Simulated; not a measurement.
# EuCu2Ge2: which magnetic order is lowest

Aim: find out whether EuCu2Ge2 carries moments, and which collinear order costs least.

Main program and level: unnamed code; PBEsol with U = 6 eV on Eu f; plane-wave spin-polarised DFT, collinear, default PAW files, self-consistent single point.

## 1. Set-up

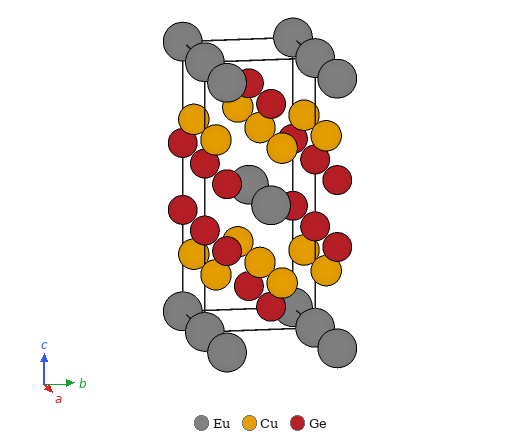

The cell as given, slightly off an axis (europium grey, copper orange, germanium red). 2×1×1 cells are drawn. This picture shows the conventional cell, with its axes. Some periodic images of atoms are drawn too.

## 2. Run 1 (ferro +)

The first start has every moment pointing the same way.

input.yaml

```yaml
crystal:
  lattice:
    - [-2.0836735606, 2.0836735606, 5.0880753189]
    - [2.0836735606, -2.0836735606, 5.0880753189]
    - [2.0836735606, 2.0836735606, -5.0880753189]
  atoms:
    - { symbol: Eu, position: [0.0, 0.0, 0.0], spin: 7.0 }
    - { symbol: Cu, position: [0.25, 0.75, 0.5] }
    - { symbol: Cu, position: [0.75, 0.25, 0.5] }
    - { symbol: Ge, position: [0.62407861, 0.62407861, 0.0] }
    - { symbol: Ge, position: [0.37592139, 0.37592139, 0.0] }
magnetization:
  spin_polarized: true
kpoints:
  mp_grid: { grid: [14, 14, 14] }
hamiltonian:
  xc: pbesol
  hubbard:
    sites: [{ species: Eu, l: f, u_eff: 6.0 }]
    projectors: ortho-atomic
scf:
  occupations: { method: fermi_dirac, width: 0.1 }
  lower_state_search: "off"
checkpoint:
  write: ground.run
  compress: false
  write_wavefunctions: false
  write_every: 100000
```

The run is started by

```
> dft run input.yaml --threads 4 --pin off --max-ram 8192MiB --backend cpu --events-out ev --progress --plain --runs-dir out
```

Numbers of over 12 decimals in the logs are rounded to 6 here.

The program printed:

```text
Engine: dft, aarch64-unknown-linux-gnu
Pseudopotentials: kind: paw
Pseudopotential: Eu, paw, valence charge 17, recommended cutoff 420 eV (normal), Eu.paw
Pseudopotential: Cu, paw, valence charge 19, recommended cutoff 420 eV (normal), Cu.paw
Pseudopotential: Ge, paw, valence charge 14, recommended cutoff 420 eV (normal), Ge.paw
Functional definition: PBEsol
  exchange = pbesol_x
  correlation = pbesol_c
Crystal: 5 atoms, lattice volume = 88.363 Å³
Basis set: ecut = 420 eV, 1677 PW (Γ)
Bands: 54, of which v1, the nominal top of the filled ones, is band 42 counted from 1 (41 counted from 0)
Symmetry: 16 space group operations
Space group: I4/mmm (ITA 139), of the structure as read, at distance tolerance 4.5e-5 Å
Magnetic group: BNS 139.531 (UNI 1191), of the structure as read, at distance tolerance 4.5e-5 Å
k-points: 244 of 2744
Non-local potential: Eu, projectors of the file, l = 0: 3, l = 1: 2, l = 2: 2, l = 3: 3
Non-local potential: Cu, projectors of the file, l = 0: 3, l = 1: 2, l = 2: 3, l = 3: 1
Non-local potential: Ge, projectors of the file, l = 0: 2, l = 1: 2, l = 2: 3, l = 3: 1
PAW form: soft (Blöchl's): semilocal exchange-correlation on the pseudo side does not see the compensation charge
PAW frozen core: Eu, regenerated for the run's functional, and the local potential with it (the file was generated under x = pbe(κ = 0.804, μ = 0.219515), c = pbe(β = 0.066725))
PAW frozen core: Cu, regenerated for the run's functional, and the local potential with it (the file was generated under x = pbe(κ = 0.804, μ = 0.219515), c = pbe(β = 0.066725))
PAW frozen core: Ge, regenerated for the run's functional, and the local potential with it (the file was generated under x = pbe(κ = 0.804, μ = 0.219515), c = pbe(β = 0.066725))
PAW one-centre angular grid: Eu, 590 points (default); XC on 64 Gauss nodes
PAW one-centre angular grid: Cu, 590 points (default); XC on 64 Gauss nodes
PAW one-centre angular grid: Ge, 590 points (default); XC on 64 Gauss nodes
Initial density: superposition of atomic densities (chi_scale 0.1, normalization cell)
Starting moments: Σ|m| = 7 μB on 1 of 5 sites
Initial wavefunctions: pseudopotential atomic-orbital guess
Functional: x = pbesol(κ = 0.804, μ = 0.123457), c = pbesol(β = 0.046)
SCF iter   1: F=—  HF=-30354.844868 eV  |F-HF|=—  |Δ(HF+E_count)|=         —  Δρ=2.65e-1 (↑2.65e-1 ↓2.20e-1)  dr2=6.84e1  dr2_m=2.95e1  M=7.474 μB ∫|m|=7.717 μB  β_m=1.00  ethr=3.10e-3  ⟨swp⟩=6.1  Hψ=86218  notcnv=0  defer=28
preconditioner: auto → Kerker (q_TF=auto, 2.700 Å⁻¹)  [metal: Δε(μ)=0.003 eV  Ē_g=14.998 eV  σ=0.100 eV  W_gap=0.01  n_scr=32 (ndim 8)  ℏωp=31.8 eV  f_vac=0.000  D(μ)=4.37/eV (n_scr^D=32)]
spin=Collinear: Kerker preconditioning applied to the charge; magnetization (m = ρ↑ − ρ↓) channel mixes plain (no charge-response kernel on spin).
SCF iter   2: F=—  HF=-30345.075172 eV  |F-HF|=—  |Δ(HF+E_count)|=    9.77e0  Δρ=6.43e-2 (↑6.43e-2 ↓5.32e-2)  dr2=4.42e0  dr2_m=5.15e-1  M=7.106 μB ∫|m|=7.266 μB  β_m=1.00  ethr=3.10e-3  ⟨swp⟩=3.6  Hψ=72182  notcnv=0  defer=1996
SCF iter   3: F=—  HF=-30346.161285 eV  |F-HF|=—  |Δ(HF+E_count)|=    1.09e0  Δρ=2.36e-2 (↑2.36e-2 ↓1.44e-2)  dr2=1.45e0  dr2_m=5.62e-2  M=7.078 μB ∫|m|=7.229 μB  β_m=1.00  ethr=3.10e-3  ⟨swp⟩=2.6  Hψ=55359  notcnv=0  defer=2355
SCF iter   4: F=—  HF=-30348.364220 eV  |F-HF|=—  |Δ(HF+E_count)|=    2.20e0  Δρ=1.17e-2 (↑1.17e-2 ↓1.01e-2)  dr2=3.77e-1  dr2_m=1.40e-2  M=7.014 μB ∫|m|=7.151 μB  β_m=1.00  ethr=1.74e-3  ⟨swp⟩=3.1  Hψ=52475  notcnv=0  defer=2181
SCF iter   5: F=—  HF=-30349.761474 eV  |F-HF|=—  |Δ(HF+E_count)|=    1.40e0  Δρ=3.83e-3 (↑3.83e-3 ↓3.40e-3)  dr2=4.68e-2  dr2_m=7.66e-4  M=7.026 μB ∫|m|=7.153 μB  β_m=1.00  ethr=4.54e-4  ⟨swp⟩=2.0  Hψ=44780  notcnv=0  defer=2184
SCF iter   6: F=—  HF=-30350.377983 eV  |F-HF|=—  |Δ(HF+E_count)|=   6.17e-1  Δρ=9.12e-3 (↑9.12e-3 ↓7.63e-3)  dr2=1.55e-1  dr2_m=4.29e-3  M=7.001 μB ∫|m|=7.122 μB  β_m=0.30  ethr=5.64e-5  ⟨swp⟩=2.2  Hψ=50503  notcnv=0  defer=2148
SCF iter   7: F=—  HF=-30350.693374 eV  |F-HF|=—  |Δ(HF+E_count)|=   3.15e-1  Δρ=2.99e-3 (↑2.99e-3 ↓2.32e-3)  dr2=1.98e-2  dr2_m=9.40e-4  M=7.021 μB ∫|m|=7.140 μB  β_m=1.00  ethr=5.64e-5  ⟨swp⟩=2.3  Hψ=48737  notcnv=0  defer=2147
SCF iter   8: F=—  HF=-30350.817627 eV  |F-HF|=—  |Δ(HF+E_count)|=   1.24e-1  Δρ=3.32e-3 (↑3.32e-3 ↓2.61e-3)  dr2=1.50e-2  dr2_m=7.03e-4  M=7.018 μB ∫|m|=7.136 μB  β_m=1.00  ethr=2.38e-5  ⟨swp⟩=2.2  Hψ=43401  notcnv=0  defer=2147
SCF iter   9: F=—  HF=-30350.879867 eV  |F-HF|=—  |Δ(HF+E_count)|=   6.22e-2  Δρ=2.59e-3 (↑2.59e-3 ↓2.57e-3)  dr2=1.28e-2  dr2_m=1.02e-4  M=7.011 μB ∫|m|=7.129 μB  β_m=1.00  ethr=1.81e-5  ⟨swp⟩=2.1  Hψ=42658  notcnv=0  defer=2147
SCF iter  10: F=—  HF=-30350.907245 eV  |F-HF|=—  |Δ(HF+E_count)|=   2.74e-2  Δρ=8.22e-4 (↑8.22e-4 ↓8.19e-4)  dr2=1.57e-3  dr2_m=3.01e-5  M=7.012 μB ∫|m|=7.129 μB  β_m=0.30  ethr=1.54e-5  ⟨swp⟩=2.3  Hψ=31799  notcnv=0  defer=2147
Mixer restart at iter 10: flushing history
spin-set hold released at iteration 10 (site moments contracting): the magnetisation degrees of freedom join the quasi-Newton model from the next iteration; the mixer history was flushed
SCF iter  11: F=—  HF=-30350.919330 eV  |F-HF|=—  |Δ(HF+E_count)|=   1.21e-2  Δρ=3.95e-4 (↑3.11e-4 ↓3.95e-4)  dr2=2.70e-4  dr2_m=2.98e-5  M=7.012 μB ∫|m|=7.129 μB  β_m=0.65  ethr=1.89e-6  ⟨swp⟩=2.5  Hψ=36759  notcnv=0  defer=2144
SCF iter  12: F=—  HF=-30350.932609 eV  |F-HF|=—  |Δ(HF+E_count)|=   1.33e-2  Δρ=1.46e-3 (↑1.46e-3 ↓1.36e-3)  dr2=4.05e-3  dr2_m=1.09e-4  M=7.012 μB ∫|m|=7.127 μB  β_m=0.47  ethr=3.25e-7  ⟨swp⟩=3.0  Hψ=52608  notcnv=0  defer=2140
SCF iter  13: F=—  HF=-30350.931584 eV  |F-HF|=—  |Δ(HF+E_count)|=   1.02e-3  Δρ=3.23e-4 (↑3.23e-4 ↓2.34e-4)  dr2=5.68e-5  dr2_m=4.07e-5  M=7.012 μB ∫|m|=7.127 μB  β_m=0.59  ethr=3.25e-7  ⟨swp⟩=2.3  Hψ=50105  notcnv=0  defer=2121
SCF iter  14: F=—  HF=-30350.931594 eV  |F-HF|=—  |Δ(HF+E_count)|=   1.03e-5  Δρ=9.93e-5 (↑7.07e-5 ↓9.93e-5)  dr2=8.69e-6  dr2_m=2.80e-6  M=7.012 μB ∫|m|=7.128 μB  β_m=0.68  ethr=6.84e-8  ⟨swp⟩=2.0  Hψ=37452  notcnv=0  defer=2119
SCF iter  15: F=—  HF=-30350.931605 eV  |F-HF|=—  |Δ(HF+E_count)|=   1.02e-5  Δρ=9.19e-5 (↑9.19e-5 ↓6.74e-5)  dr2=1.45e-5  dr2_m=9.80e-7  M=7.012 μB ∫|m|=7.128 μB  β_m=0.65  ethr=1.05e-8  ⟨swp⟩=2.0  Hψ=40941  notcnv=0  defer=2119
SCF iter  16: F=—  HF=-30350.931602 eV  |F-HF|=—  |Δ(HF+E_count)|=   2.56e-6  Δρ=1.27e-5 (↑1.27e-5 ↓1.06e-5)  dr2=3.75e-7  dr2_m=4.49e-8  M=7.012 μB ∫|m|=7.128 μB  β_m=0.69  ethr=1.05e-8  ⟨swp⟩=2.0  Hψ=33571  notcnv=0  defer=2119
iter 17 met the thresholds in force, and the SCF goes on: an eigenvalue changes by 0.82 meV, over its tolerance of 0.50 meV (output.eigenvalues, Limitations)
SCF iter  17: F=-30350.931602 eV  HF=-30350.931602 eV  |F-HF|=1.74e-8  |Δ(HF+E_count)|=   1.47e-7  Δρ=6.61e-6 (↑6.60e-6 ↓6.61e-6)  dr2=8.82e-8  dr2_m=2.31e-9  M=7.012 μB ∫|m|=7.128 μB  β_m=0.84  ethr=1.20e-10  ⟨swp⟩=10.1  Hψ=116235  notcnv=0
SCF iter  18: F=-30350.931602 eV  HF=-30350.931602 eV  |F-HF|=1.26e-8  |Δ(HF+E_count)|=   2.18e-8  Δρ=1.50e-6 (↑1.45e-6 ↓1.50e-6)  dr2=9.53e-9  dr2_m=4.71e-11  M=7.012 μB ∫|m|=7.128 μB  ethr=1.06e-10  ⟨swp⟩=1.4  Hψ=67041  notcnv=0
SCF 1 converged in 18 iterations: F = -30350.931602 eV  dr2 = 9.53e-9
  greatest PAW one-centre occupation: 1.000 electrons in one spin orbital (limit 2), on the Cu atom at site 2 (counted from 0), in its partial waves of l = 0
SCF converged after 18 iterations
an eigenvalue changed by more than its tolerance at an iteration that met the thresholds in force, so the SCF went on 1 time: the last check found none over its tolerance
Magnetization: 7.0124 μB (45.0062 up, 37.9938 down)
Absolute magnetization: 7.1290 μB (∫|ρ↑−ρ↓|, with the PAW one-centre terms)
Spin contamination: 0.0844 ħ² per cell (⟨S²⟩ above its minimum at these occupations)
Per-site moments (μB) at R_I (Å): [(6.877827, 1.322425), (-0.00668752, 1.009038), (-0.00668752, 1.009038), (-0.012451, 1.009038), (-0.012451, 1.009038)]
Free energy (F): -30350.931602 eV
Harris-Foulkes:  -30350.931602 eV  (|F-HF|=1.26e-8)
Internal energy: -30350.876957 eV  (E = F + TS)
E sigma→0 (E₀):  -30350.904280 eV
Entropy (-TS):   -0.054645 eV (-10.929 meV/atom)
Fermi energy:    13.250754 eV
--- Per-component energies (eV) ---
  E_band       = -986.001835
  E_kinetic    = 1178.035658
  E_local      = -15929.807213  (includes V_loc(G=0)·N_el)
  E_nonlocal   = 2102.719076
  E_hartree    = 7000.392595
  E_xc         = -505.895890
  E_vxc        = -565.289334  (∫ρ·V_xc dr)
  E_hubbard    = 0.292141  (on-site DFT+U / exact-exchange correction)
  E_vhub       = -20.184492  (the Hubbard potential's part of the band-sum identity)
  E_paw        = -13500.395406  (= ΣΔE_a)
  E_vpaw       = -1752.259185  (= ΣTr[D̂ρ^β])
  E_aug_tail   = 0.001289  (compensation charges beyond the density's cutoff)
  E_ewald      = -10699.054315
  E_core_change = 2.835108  (= ΣΔE_core)
  E_smearing   = -0.054645  (= −TS)
  E_closure    = -0.000000  (closes the sum)
  Σ components = -30350.931602   (vs F -30350.931602, Δ=0.00e0)
Occupation matrices written to <dir>
```

It took 60 s on 4 threads of Arm Neoverse V2, shared host; peak memory 1.9 GiB.

Site moment by atom:

| atom | site moment (μB) |
| --- | --- |
| Eu1 | 6.88 |
| Cu2 | -0.01 |
| Cu3 | -0.01 |
| Ge4 | -0.01 |
| Ge5 | -0.01 |

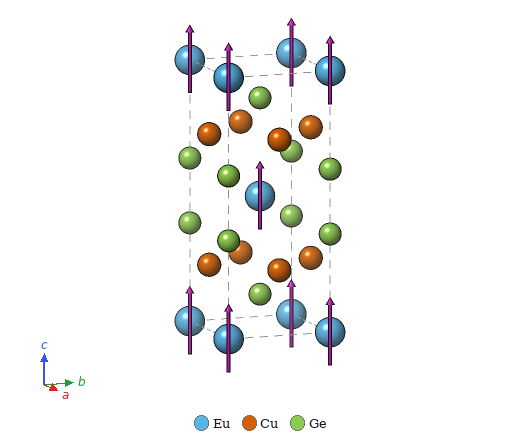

Site moment as arrows, the longest 6.88 μB. Up and down stand for the sign. Arrows give size and sign along the axis of quantisation, drawn up and down the page. Some periodic images of atoms are drawn too.

The run ends ferromagnetic, with moments up to 6.88 μB.

## 3. Run 2 (antiferro q=(0,0,1/2) +−)

Wavevectors q are in fractions of the reciprocal vectors of the first cell as typed.

Opposed moments come next; the k mesh has the same density, so that energies compare.

The cell is doubled to 10 atoms to hold this order.

input.yaml, the sections that differ from step 2:

```yaml
crystal:
  lattice:
    - [-2.0836735606, 2.0836735606, 5.0880753189]
    - [2.0836735606, -2.0836735606, 5.0880753189]
    - [4.1673471212, 4.1673471212, -10.1761506378]
  atoms:
    - { symbol: Eu, position: [0.0, 0.0, 0.0], spin: 7.0 }
    - { symbol: Eu, position: [0.0, 0.0, 0.5], spin: -7.0 }
    - { symbol: Cu, position: [0.25, 0.75, 0.25] }
    - { symbol: Cu, position: [0.25, 0.75, 0.75] }
    - { symbol: Cu, position: [0.75, 0.25, 0.25] }
    - { symbol: Cu, position: [0.75, 0.25, 0.75] }
    - { symbol: Ge, position: [0.62407861, 0.62407861, 0.0] }
    - { symbol: Ge, position: [0.62407861, 0.62407861, 0.5] }
    - { symbol: Ge, position: [0.37592139, 0.37592139, 0.0] }
    - { symbol: Ge, position: [0.37592139, 0.37592139, 0.5] }
kpoints:
  mp_grid: { grid: [14, 14, 7] }
output:
  write_density: true
  write_potential: true
  elf: true
  volumetric_format: npy
# magnetization, hamiltonian, scf, checkpoint: as in step 2
```

The program printed:

```text
[...]
Crystal: 10 atoms, lattice volume = 176.727 Å³
Basis set: ecut = 420 eV, 3379 PW (Γ)
Bands: 108, of which v1, the nominal top of the filled ones, is band 83 counted from 1 (82 counted from 0)
Symmetry: 8 space group operations
[...]
k-points: 228 of 1372
[...]
Starting moments: Σ|m| = 14 μB on 2 of 10 sites
Starting magnetic order: antiferromagnet; a translation exchanges its spin sublattices: spin-degenerate at every k-point
[...]
SCF iter   1: F=—  HF=-60709.847738 eV  |F-HF|=—  |Δ(HF+E_count)|=         —  Δρ=2.44e-1 (↑2.44e-1 ↓2.44e-1)  dr2=1.39e2  dr2_m=5.91e1  M=0.000 μB ∫|m|=15.392 μB  β_m=1.00  ethr=3.10e-3  ⟨swp⟩=4.9  Hψ=77341  notcnv=0  defer=1056
[...]
SCF iter  18: F=-60701.867006 eV  HF=-60701.867006 eV  |F-HF|=4.28e-8  |Δ(HF+E_count)|=   4.48e-8  Δρ=1.79e-6 (↑1.79e-6 ↓1.79e-6)  dr2=2.37e-8  dr2_m=2.40e-10  M=0.000 μB ∫|m|=14.212 μB  ethr=6.02e-11  ⟨swp⟩=12.6  Hψ=112192  notcnv=0
SCF 1 converged in 18 iterations: F = -60701.867006 eV  dr2 = 2.37e-8
[...]
SCF converged after 18 iterations
Magnetization: 0.0000 μB (83.0000 up, 83.0000 down)
Absolute magnetization: 14.2345 μB (∫|ρ↑−ρ↓|, with the PAW one-centre terms)
[...]
Per-site moments (μB) at R_I (Å): [(6.878488, 1.322425), (-6.878488, 1.322425), (-1.6827975273524236e-16, 1.009038), (-7.51998034329185e-17, 1.009038), (1.4945881465051104e-17, 1.009038), (-2.1890220368058523e-16, 1.009038), (0.00425659, 1.009038), (-0.00425659, 1.009038), (0.00425659, 1.009038), (-0.00425659, 1.009038)]
Free energy (F): -60701.867006 eV
[...]
Internal energy: -60701.758509 eV  (E = F + TS)
E sigma→0 (E₀):  -60701.812758 eV
Entropy (-TS):   -0.108497 eV (-10.850 meV/atom)
Fermi energy:    13.254779 eV
[...]
--- Band table (eV; the first three rows and the last of 456) ---
  k-point 0 ↑: bands = [... 79 lower, 11.8644, 11.8690, 11.9165, 11.9740, 13.7011, 14.6365, 14.6396, 15.4498, ... 21 higher]
  k-point 1 ↑: bands = [... 79 lower, 11.9106, 11.9317, 11.9499, 11.9962, 13.3717, 14.0912, 15.1186, 15.6619, ... 21 higher]
  k-point 2 ↑: bands = [... 79 lower, 11.9448, 11.9647, 12.1071, 12.1146, 12.9114, 13.2978, 16.0048, 16.2388, ... 21 higher]
  k-point 227 ↓: bands = [... 79 lower, 12.5408, 12.9294, 13.1311, 13.2265, 13.8531, 13.9112, 15.3047, 15.7155, ... 21 higher]
Occupation matrices written to <dir>
```

Elapsed: 1.8 min, on 4 threads; peak memory 5.7 GiB.

Site moment by atom:

| atom | site moment (μB) |
| --- | --- |
| Eu1 | 6.88 |
| Eu2 | -6.88 |
| Cu3 | 0.00 |
| Cu4 | 0.00 |
| Cu5 | 0.00 |
| Cu6 | 0.00 |
| Ge7 | 0.00 |
| Ge8 | 0.00 |
| Ge9 | 0.00 |
| Ge10 | 0.00 |

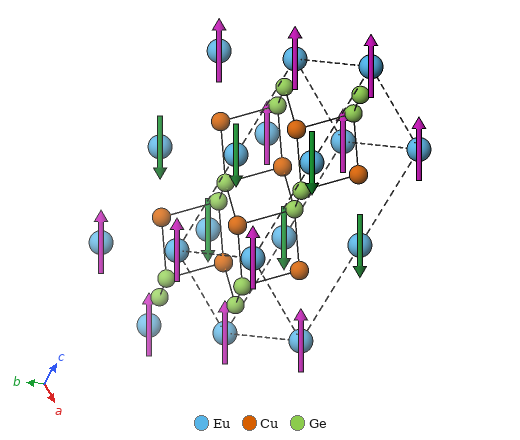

Site moment as arrows, the longest 6.88 μB. Up and down stand for the sign. Arrows give size and sign along the axis of quantisation, drawn up and down the page. The two directions have two colours. 1×2×1 cells are drawn. Some periodic images of atoms are drawn too.

The run ends antiferromagnetic, with moments up to 6.88 μB, 0.380 meV an atom below the first run in free energy.

[end of part 1 of 2]

[Logs and program files are shortened in this print: banners, set-up blocks, solver, clock and traceback lines can be left out without a mark of their own.]

[Logs are printed without paths, hosts, clocks, repeated set-up lines and the standing remarks that a program may print on its own settings, such as how far it seeks lower states.]

[Hosts, paths, dates, database ids (printed as entryN), source tags and the programs' standing remarks are cut or masked in the printed files.]

[Where a cell is said to come from a database of computed structures, the database is the Materials Project.]
